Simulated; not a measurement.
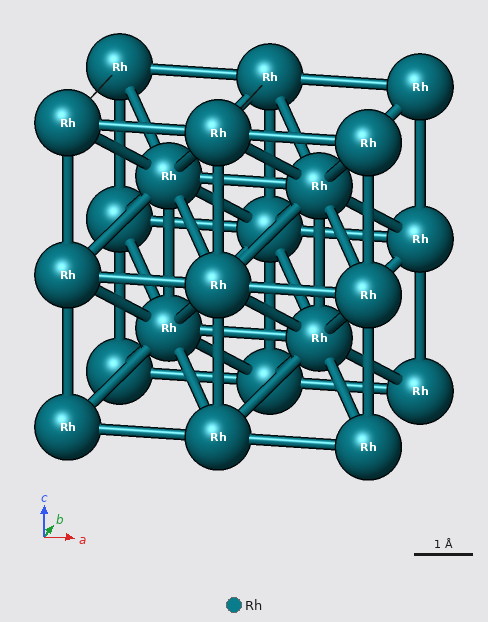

*The input geometry (ball-and-stick view of the reduced cell, repeated 2 × 1 × 1, seen slightly off an axis). An atom can appear more than once, as a periodic image.*

Near neighbours in the periodic cell (some may lie outside the picture): Rh has 12 Rh at 2.70 to 2.75 Å.

Rh: single-point calculation

Rh (C2/m, 4 atoms in the cell), computed with DFT, PBE, plane waves, PAW, Ueff = 2 eV on Rh d, no spin polarisation.

The structure derives from a Materials Project entry.

**Log**
```
Rh: projections on atomic orbitals take those of the free atom [Ar 3d10] 4s2 4p6 4d8 5s1, of charge +0.00 (hamiltonian.pseudopotentials.projection_atoms); the dataset's partial waves leave at most 8.9e-6 of an orbital's norm unspanned inside its sphere
Engine: dft, aarch64-unknown-linux-gnu
Pseudopotentials: kind: paw
Pseudopotential: Rh, paw, valence charge 17, recommended cutoff 420 eV (normal), Rh.paw
Functional definition: PBE
  parameter kappa = 0.804
  parameter beta = 0.06672455060314922
  exchange = pbe_x(kappa = kappa, mu = beta*pi^2/3)
  correlation = pbe_c(beta = beta)
Crystal: 4 atoms, lattice volume = 56.461 Å³
Basis set: ecut = 420 eV, 1107 PW (Γ), exchange–correlation on 64×80×40 points (8 copies of the dense FFT grid, shifted against one another)
Bands: 41, of which v1, the nominal top of the filled ones, is band 34 counted from 1 (33 counted from 0)
Symmetry: 16 space group operations
Space group: C2/m (ITA 12), of the structure as read, at distance tolerance 3.8e-5 Å
k-points: 264 of 896
Non-local potential: Rh, projectors of the file, l = 0: 3, l = 1: 2, l = 2: 2, l = 3: 1
PAW form: soft (Blöchl's): semilocal exchange-correlation on the pseudo side does not see the compensation charge
PAW one-centre angular grid: Rh, 590 points (default); XC on 64 Gauss nodes
Initial density: superposition of atomic densities (chi_scale 0.1, normalization cell)
Initial wavefunctions: pseudopotential atomic-orbital guess
Functional: x = pbe(κ = 0.804, μ = 0.2195149727645171), c = pbe(β = 0.06672455060314922)
SCF iter   1: F=—  HF=-25607.121763 eV  |F-HF|=—  |Δ(HF+E_count)|=         —  Δρ=1.04e-1  dr2=5.53e0  ethr=3.10e-3  ⟨swp⟩=5.1  Hψ=33823  notcnv=0  defer=7
SCF iter   2: F=—  HF=-25605.780187 eV  |F-HF|=—  |Δ(HF+E_count)|=    1.34e0  Δρ=4.55e-2  dr2=1.01e0  ethr=3.10e-3  ⟨swp⟩=2.1  Hψ=18973  notcnv=0  defer=285  κ⁻¹=1.0e0(r=1)
SCF iter   3: F=—  HF=-25605.589582 eV  |F-HF|=—  |Δ(HF+E_count)|=   1.91e-1  Δρ=1.53e-2  dr2=4.95e-2  ethr=1.49e-3  ⟨swp⟩=2.1  Hψ=16811  notcnv=0  defer=285  κ⁻¹=3.6e-3(r=2)
SCF iter   4: F=—  HF=-25605.600715 eV  |F-HF|=—  |Δ(HF+E_count)|=   1.11e-2  Δρ=5.10e-3  dr2=1.28e-2  ethr=7.28e-5  ⟨swp⟩=2.0  Hψ=23488  notcnv=0  defer=258  κ⁻¹=2.9e-4(r=3)
SCF iter   5: F=—  HF=-25605.619577 eV  |F-HF|=—  |Δ(HF+E_count)|=   1.89e-2  Δρ=1.39e-3  dr2=6.02e-4  ethr=1.88e-5  ⟨swp⟩=2.0  Hψ=18420  notcnv=0  defer=258  κ⁻¹=2.3e-5(r=4)
SCF iter   6: F=—  HF=-25605.619671 eV  |F-HF|=—  |Δ(HF+E_count)|=   9.46e-5  Δρ=3.56e-4  dr2=2.61e-5  ethr=8.85e-7  ⟨swp⟩=3.0  Hψ=16455  notcnv=0  defer=258  κ⁻¹=3.8e-6(r=5)
SCF iter   7: F=—  HF=-25605.619878 eV  |F-HF|=—  |Δ(HF+E_count)|=   2.06e-4  Δρ=3.76e-4  dr2=5.72e-5  ethr=3.84e-8  ⟨swp⟩=2.0  Hψ=19583  notcnv=0  defer=258  κ⁻¹=1.8e-6(r=6)
SCF iter   8: F=—  HF=-25605.619872 eV  |F-HF|=—  |Δ(HF+E_count)|=   5.33e-6  Δρ=8.11e-5  dr2=2.04e-6  ethr=3.84e-8  ⟨swp⟩=2.0  Hψ=18304  notcnv=0  defer=258  κ⁻¹=7.1e-8(r=7)
SCF iter   9: F=—  HF=-25605.619873 eV  |F-HF|=—  |Δ(HF+E_count)|=   7.88e-7  Δρ=3.98e-5  dr2=6.08e-7  ethr=2.99e-9  ⟨swp⟩=2.0  Hψ=18379  notcnv=0  defer=258  κ⁻¹=5.5e-9(r=8)
SCF iter  10: F=—  HF=-25605.619873 eV  |F-HF|=—  |Δ(HF+E_count)|=   1.97e-7  Δρ=1.78e-5  dr2=1.36e-7  ethr=8.94e-10  ⟨swp⟩=2.0  Hψ=19448  notcnv=0  defer=258  κ⁻¹=1.1e-9(r=8)
SCF iter  11: F=-25605.619873 eV  HF=-25605.619873 eV  |F-HF|=3.96e-9  |Δ(HF+E_count)|=   2.94e-9  Δρ=4.15e-6  dr2=6.33e-9  ethr=1.47e-10  ⟨swp⟩=8.0  Hψ=36790  notcnv=0
SCF 1 converged in 11 iterations: F = -25605.619873 eV  dr2 = 6.33e-9
  greatest PAW one-centre occupation: 1.000 electrons in one spin orbital (limit 2), on the Rh atom at site 3 (counted from 0), in its partial waves of l = 0
```

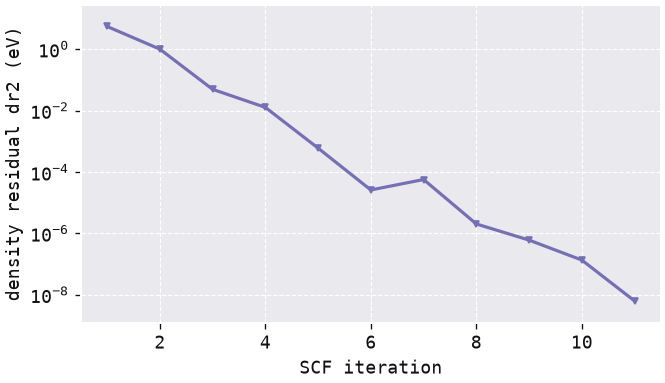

*Convergence of the self-consistent field: density residual dr2 against the SCF iteration.*

The residual comes down, with one marked jump up, by a factor of about 2, at step 7.

```
SCF converged after 11 iterations
Stability not checked: this state was not tested for a lower state beside it, because the mixer in use, unlike msr1, does not test its closes by its own steps (another_mixer; see scf.mixing.algorithm and scf.lower_state_search)
Free energy (F): -25605.619873 eV
Harris-Foulkes:  -25605.619873 eV  (|F-HF|=3.96e-9)
Internal energy: -25605.595371 eV  (E = F + TS)
E sigma→0 (E₀):  -25605.607622 eV
Entropy (-TS):   -0.024502 eV (-6.126 meV/atom)
Fermi energy:    21.139579 eV
--- Per-component energies (eV) ---
  E_band       = -397.244925
  E_kinetic    = 2294.666380
  E_local      = -6397.951818  (includes V_loc(G=0)·N_el)
  E_nonlocal   = 1421.895061
  E_hartree    = 2252.873658
  E_xc         = -886.990761
  E_vxc        = -1113.420951  (∫ρ·V_xc dr)
  E_hubbard    = 5.840362  (on-site DFT+U / exact-exchange correction)
  E_vhub       = -21.065420  (the Hubbard potential's part of the band-sum identity)
  E_paw        = -14349.413345  (= ΣΔE_a)
  E_vpaw       = -1087.112166  (= ΣTr[D̂ρ^β])
  E_aug_tail   = 0.003439  (compensation charges beyond the density's cutoff)
  E_ewald      = -9946.518345
  E_smearing   = -0.024502  (= −TS)
  E_closure    = 0.000000  (closes the sum)
  Σ components = -25605.619873   (vs F -25605.619873, Δ=0.00e0)
--- Forces (eV/Å), atoms counted from 1 ---
  atom   1  Rh     0.00000000     0.00000000     0.00000000
  atom   2  Rh     0.00000000     0.00000000    -0.00000000
  atom   3  Rh     0.00000000     0.00000000     0.00000000
  atom   4  Rh     0.00000000     0.00000000    -0.00000000
  max |Σ_I F_I| component: 7.87e-27 eV/Å
--- Stress (GPa, compression-positive) ---
        1.702753      -0.000000       0.053979
       -0.000000      -5.709977       0.000000
        0.053978       0.000000      -0.494572
  P = ⅓ Tr σ = -1.5006 GPa (-15.006 kbar)
--- Band table (eV; the first three rows and the last of 264) ---
  k-point 0: bands = ["-56.9733", "-56.8789", "-56.8789", "-56.8380", "-25.1197", "-24.9376", "-24.9376", "-24.7764", "-24.7764", "-24.7596", "-24.7460", "-24.5942", "-24.5942", "-24.4910", "-24.4894", "-24.4789", "13.8849", "14.9000", "15.4316", "16.9478", "16.9478", "17.5386", "17.5386", "17.6900", "17.6900", "18.0702", "18.2639", "18.3610", "19.2705", "19.2705", "19.9491", "20.1571", "20.1571", "20.1700", "21.5346", "22.1617", "22.1871", "24.1941", "24.1941", "25.1522", "33.9657"]
  k-point 1: bands = ["-56.9694", "-56.8777", "-56.8777", "-56.8390", "-25.1082", "-24.9555", "-24.9555", "-24.7601", "-24.7601", "-24.7550", "-24.7536", "-24.6031", "-24.6031", "-24.5153", "-24.4933", "-24.4852", "14.0395", "15.0023", "15.5230", "16.8184", "16.8184", "17.4391", "17.4391", "17.7442", "17.7442", "18.1285", "18.1975", "18.4243", "19.3551", "19.3551", "19.9179", "20.1310", "20.4249", "20.4249", "21.3895", "21.6703", "22.1076", "24.2148", "24.2148", "25.4488", "34.0921"]
  k-point 2: bands = ["-56.9583", "-56.8743", "-56.8743", "-56.8420", "-25.0796", "-24.9890", "-24.9890", "-24.7760", "-24.7362", "-24.7356", "-24.7356", "-24.6245", "-24.6245", "-24.5908", "-24.5042", "-24.4962", "14.4736", "15.2850", "15.7992", "16.4882", "16.4882", "17.2669", "17.2669", "17.9794", "17.9794", "18.0399", "18.2677", "18.5888", "19.4481", "19.4481", "19.8671", "20.0517", "20.6541", "20.9161", "21.0534", "21.0534", "21.9913", "24.3402", "24.3402", "25.9088", "33.1126"]
  k-point 263: bands = ["-56.8612", "-56.8612", "-56.8554", "-56.8554", "-25.0596", "-25.0596", "-25.0292", "-25.0292", "-24.7554", "-24.7554", "-24.7476", "-24.7476", "-24.6871", "-24.6871", "-24.6602", "-24.6602", "15.6459", "15.6459", "16.0571", "16.0571", "16.1711", "16.1711", "16.4689", "16.4689", "18.5594", "18.5594", "19.5353", "19.5353", "20.5408", "20.5408", "21.0071", "21.0071", "21.1059", "21.1059", "21.5510", "21.5510", "24.8039", "24.8039", "24.9315", "24.9315", "34.9465"]
Occupation matrices written to [file]
```

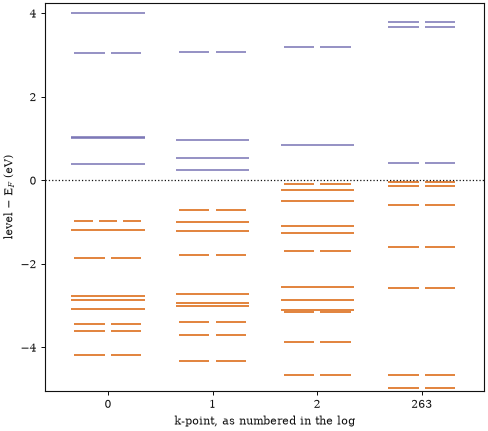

*Kohn–Sham levels near the Fermi level (dotted) at the few k-points that the log prints; levels within 0.02 eV of each other stand side by side.*

The system is metallic on the full mesh.

The run was set up as follows.

**Input file**
```yaml
crystal:
  lattice:
    - [4.6432909669, 0.0, -0.0156807216]
    - [0.0, 5.5086216249, 0.0]
    - [-1.5552009066, 0.0, 2.212660579]
  atoms:
    - { symbol: Rh, position: [0.0, 0.5, 0.0] }
    - { symbol: Rh, position: [0.5, 0.75, 0.0] }
    - { symbol: Rh, position: [0.0, 0.0, 0.0] }
    - { symbol: Rh, position: [0.5, 0.25, 0.0] }
basis:
  ecutwfc: 420
kpoints:
  mp_grid: { grid: [8, 7, 16] }
hamiltonian:
  xc: pbe
  hubbard: { sites: [{ species: Rh, l: d, u_eff: 2.0 }], double_counting: fll }
scf:
  occupations: { method: gaussian, width: 0.1 }
  mixing: { algorithm: broyden, beta: 0.7, preconditioner: kerker_dos }
output:
  forces: true
  eigenvalues: true
  stress: true
```

Launched with:
```bash
dft run input.yaml --threads 8 --pin off --max-ram 20480MiB --backend cpu --events-out ev --progress --plain --runs-dir out
```

**Key numbers**

- outcome: converged
- space group (tolerance 0.01 Å): C2/m (12)
- electrons treated: 68
- free energy: −25605.6199 eV
- Fermi energy: 21.140 eV
- gap on the k-point mesh: none (metallic)
- pressure: −1.50 GPa
- largest force (length of the vector): under 0.001 eV/Å
- hardware: 8 threads of Arm Neoverse V1, 24 GiB of memory available, shared host
- wall time: 8.2 s (CPU time 62 s)
- peak memory: 1.1 GiB

Settings chosen away from the usual ones: scf.mixing.algorithm set to broyden; scf.mixing.beta set to 0.7; scf.mixing.preconditioner set to kerker_dos; hamiltonian.hubbard set to {"sites": [{"species": "Rh", "l": "d", "u_eff": 2.0}], "double_counting": "fll"}.
